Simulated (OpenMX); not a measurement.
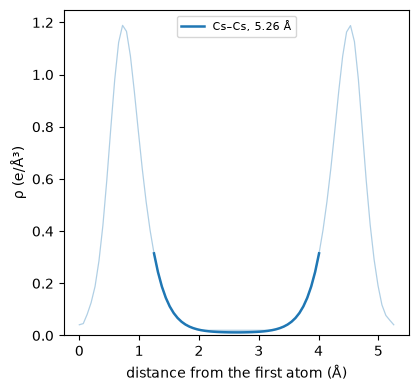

Figure. Cs. Valence pseudo-density along straight lines between neighbouring atoms. Thin, pale parts lie inside the atomic spheres.

Space group Im-3m; a structure from a database of computed crystals, not necessarily the ambient phase.

All numbers below come from Kohn-Sham DFT of a periodic cell, PBE with D3(BJ), OpenMX 2013 PBE set (OpenMX).

The density is the valence pseudo-density of a pseudopotential calculation; it isn't the true density close to the nuclei.

What can be read from the curves?

Cs–Cs (5.26 Å): the density is about 0.01 e/Å³ at the midpoint.

The PBE+D3(BJ) cell relaxation behind this took 4.9 min of wall time on one thread of Arm Neoverse V1. The host was shared with other jobs.
